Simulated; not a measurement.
HF: geometry relaxation

System: HF.
Method: RKS PBE0-D4/def2-TZVP.

Figures and captions count atoms from 1; the log counts them from 0 in places.

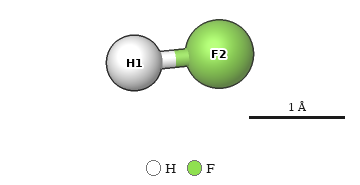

**Figure 1.** The structure as given in the input (ball-and-stick view, seen at a tilt; atoms are numbered from 1 in the order of the input).

### Input file
```yaml
crystal:
  periodic: [false, false, false]
  atoms:
    - {symbol: H, position_ang: [2.072514, 0.395336, 1.413861]}
    - {symbol: F, position_ang: [1.969728, -0.524301, 1.489366]}
basis:
  gaussian: {orbitals: def2-TZVP}
hamiltonian: {xc: pbe0, dispersion: d4}
relax: {f_tol: 0.005, max_steps: 200}
```

Command:
```bash
dft run in.yaml --threads 4 --pin off --events-out ev --progress --plain --max-ram 41984MiB --backend cpu
```

### The program's output
```
Functional definition: PBE0
  name "PBE0"
  cite "Adamo & Barone, J. Chem. Phys. 110, 6158 (1999) doi:10.1063/1.478522"
  cite "Perdew, Burke & Ernzerhof, Phys. Rev. Lett. 77, 3865 (1996) doi:10.1103/PhysRevLett.77.3865"
  parent pbe
  parameter a = 0.25
  parameter kappa = 0.804
  parameter beta = 0.06672455060314922
  exchange = (1 - a)*pbe_x(kappa = kappa, mu = beta*pi^2/3) + a*exact_x
  correlation = pbe_c(beta = beta)
200 factors; their error is unknown
mean field evaluation 1: about -2730.4197 eV, gradient 3.2e1 eV
mean field evaluation 2: about -2729.1342 eV, gradient 4.6e1 eV
mean field evaluation 4: about -2731.7869 eV, gradient 1.3e-1 eV
mean field evaluation 8: about -2731.7996 eV, gradient 1.2e-2 eV
mean field -2731.79960567 eV, -100.3917838282 hartree, gradient 6.9e-6 eV, S^2 0.000000; 0 other end points of the search recorded, 0 dependent functions left out
the calculation of the forces begins
reference -2731.79961423 eV, -100.3917841428 hartree; 5, 5 occupied and 32, 32 virtual orbitals, 200 factors
relax step   1: F+E_penalty+E_count = -2731.80112172 eV  Δ(F+E_penalty+E_count) = +0.000e0 eV  max|allowed force component| = 4.892e-1 eV/Å  Δτ_max = 0.0000 Å  (21 SCF iters, accepted)
these checks for a lower state are left out or cut short: starts, cluster_reference, orbital_swaps, neighbouring_geometries, increment
200 factors; their error is unknown
mean field evaluation 16: about -2731.7889 eV, gradient 5.1e-4 eV
mean field -2731.80161057 eV, -100.3918575068 hartree, gradient 2.5e-5 eV, S^2 0.000000; 0 other end points of the search recorded, 0 dependent functions left out
the calculation of the forces begins
reference -2731.80161903 eV, -100.3918578178 hartree; 5, 5 occupied and 32, 32 virtual orbitals, 200 factors
relax step   2: F+E_penalty+E_count = -2731.80312442 eV  Δ(F+E_penalty+E_count) = -2.003e-3 eV  max|allowed force component| = 1.024e-1 eV/Å  Δτ_max = 0.0033 Å  (25 SCF iters, accepted)
these checks for a lower state are left out or cut short: starts, cluster_reference, orbital_swaps, neighbouring_geometries, increment
200 factors; their error is unknown
mean field -2731.80169994 eV, -100.3918607910 hartree, gradient 2.5e-5 eV, S^2 0.000000; 0 other end points of the search recorded, 0 dependent functions left out
the calculation of the forces begins
reference -2731.80170837 eV, -100.3918611010 hartree; 5, 5 occupied and 32, 32 virtual orbitals, 200 factors
relax step   3: F+E_penalty+E_count = -2731.80321322 eV  Δ(F+E_penalty+E_count) = -8.879e-5 eV  max|allowed force component| = 2.249e-3 eV/Å  Δτ_max = 0.0009 Å  (25 SCF iters, accepted)
200 factors; their error is unknown
mean field evaluation 32: about -2731.7890 eV, gradient 2.0e-5 eV
```

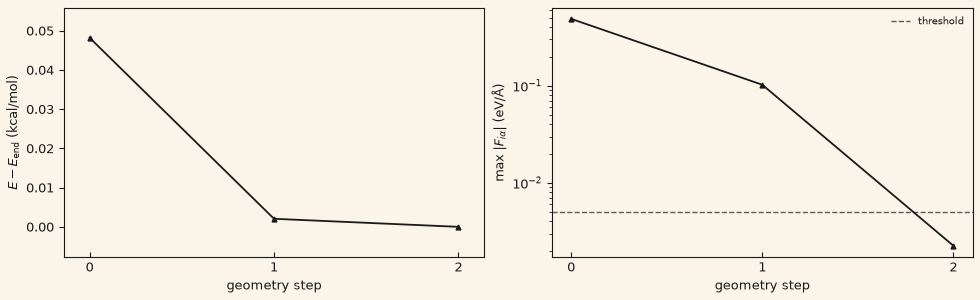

**Figure 2.** Progress of the relaxation, step by step (the first geometry is step 0 here and step 1 in the log). The largest moves after the best rigid fit, 0.004 Å, are those of H1 and F2. By element the largest moves are H 0.004 Å, F 0.004 Å. Distances before and after: H1–F2 0.928 → 0.920 Å. The energy falls by 0.05 kcal/mol in 2 geometry steps. Largest force component: 0.49 eV/Å at the start, 0.0022 eV/Å at the end. (Atoms are counted from 1 in the order of the input.)

```
mean field -2731.80169994 eV, -100.3918607910 hartree, gradient 2.5e-5 eV, S^2 0.000000; 1 other end points of the search recorded, 0 dependent functions left out
the calculation of the forces begins
reference -2731.80170837 eV, -100.3918611010 hartree; 5, 5 occupied and 32, 32 virtual orbitals, 200 factors
Total energy: -2731.80322166 eV, -100.3919167131 hartree
Atom 0 at     2.072048     0.391165     1.414203 Å, force     0.000251     0.002249    -0.000185 eV/Å
Atom 1 at     1.970194    -0.520130     1.489024 Å, force    -0.000251    -0.002249     0.000185 eV/Å
Dipole moment:     0.044373     0.397012    -0.032596 e Å
```

### Trajectory as extended XYZ (Å, eV, eV/Å), 3 frames, from step=1 to step=3
```
2
Properties=species:S:1:pos:R:3:forces:R:3 step=1 energy=-2731.80112
H     2.0725    0.3953    1.4139   -0.0547  -0.4892   0.0402
F     1.9697   -0.5243    1.4894    0.0547   0.4892  -0.0402
2
Properties=species:S:1:pos:R:3:forces:R:3 step=2 energy=-2731.80312
H     2.0721    0.3920    1.4141   -0.0115  -0.1024   0.0084
F     1.9701   -0.5210    1.4891    0.0115   0.1024  -0.0084
2
Properties=species:S:1:pos:R:3:forces:R:3 step=3 energy=-2731.80321
H     2.0720    0.3912    1.4142    0.0003   0.0022  -0.0002
F     1.9702   -0.5201    1.4890   -0.0003  -0.0022   0.0002
```

### Key numbers

| quantity | value |
| --- | --- |
| outcome | converged |
| total energy | −2731.8032 eV |
| mean-field energy | −2731.8017 eV |
| dispersion energy | −0.0015 eV |
| SCF solution under orbital rotations | stable |
| largest force (length of the vector) at the end | 0.002 eV/Å |
| dipole moment | 1.93 D |
| hardware | 4 CPU threads, shared host |
| peak memory | 1 GiB |

Cost: the PBE0-D4/def2-TZVP relaxation behind this (2 atoms in its input) needed 0.45 s of wall time on 4 threads of AMD EPYC 7R13. The machine was shared with other jobs. The program was a development build.
